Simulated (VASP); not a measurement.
# Vibrational modes of BaMn₂As₂

BaMn₂As₂ in the tetragonal space group I4/mmm. The arrows show how the atoms move in two of the vibrations at the zone centre; half a period later all arrows turn round. Modes computed with LDA in VASP (10 × 10 × 10 k-points), at the computed lattice constants.

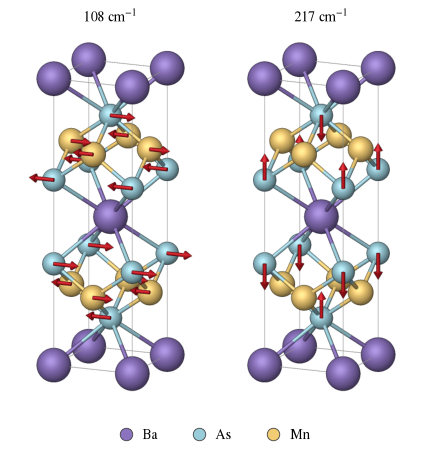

The mode at 108 cm⁻¹ is twofold, so the motion can also point elsewhere; in it the Ba atom stays at rest and the As atoms and the Mn atoms move. The mode at 217 cm⁻¹: the Ba atom and the Mn atoms stay at rest and the As atoms move.

The run is spin-polarised.

Cost of the run (VASP, finite displacements, LDA, spin-polarised, BaMn2As2, 5 atoms, k-mesh 10×10×10, cutoff 450 eV): 25 min of wall time on 8 MPI ranks of AMD EPYC 7R43 (Zen 3), shared host.
